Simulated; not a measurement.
# Magnetic transition of ZnCr₂S₄ from computed couplings

Kalininite (ZnCr₂S₄) in the cubic space group Fd3̄m, a = 9.986 Å. Exchange couplings were computed with PBE+U (a plane-wave cutoff of 420 eV and 4 × 4 × 4 k-points), with U = 3.5 eV on Cr d, in the ferromagnetic state. A classical Heisenberg model with these couplings (pairs out to 7.9 Å, 864 spins in a periodic cell) was then sampled by Monte Carlo. The order parameter is 1 when all spins follow the pattern of the state that the couplings come from.

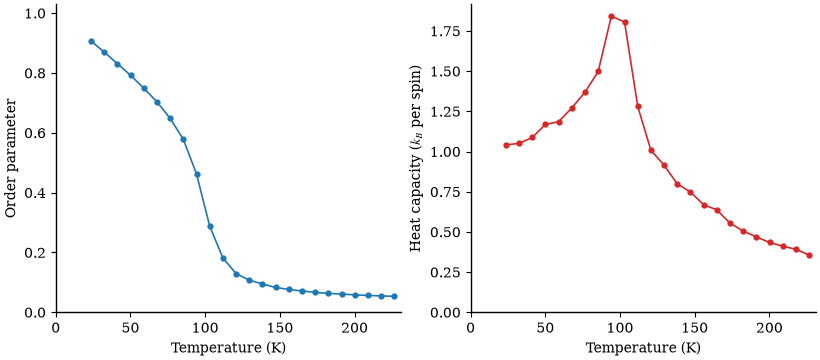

## Exercises

1. At what temperature does the order melt in this model?
2. Mean-field theory with the same couplings gives 197 K. How far is that from the simulation, and why?

## Answers

1. The heat capacity is highest at 94 K, and the order parameter falls through one half at 91 K.
2. It lies 109 % above the peak. Mean-field theory leaves out fluctuations; the small cell also moves the peak down by a few per cent.

Above the transition the order parameter doesn't drop to zero, because the cell holds only 864 spins. The real crystal takes a spiral order below about 14 K (PMC4971535); these couplings favour a collinear order instead.

Run time: 19 min on 4 threads of Arm Neoverse V1, shared host (SCF, exchange couplings and bands, from a saved state, PBE+U, spin-polarised, ZnCr2S4, 14 atoms, k-mesh 4×4×4, cutoff 420 eV). The earlier runs whose files it reads are not counted.
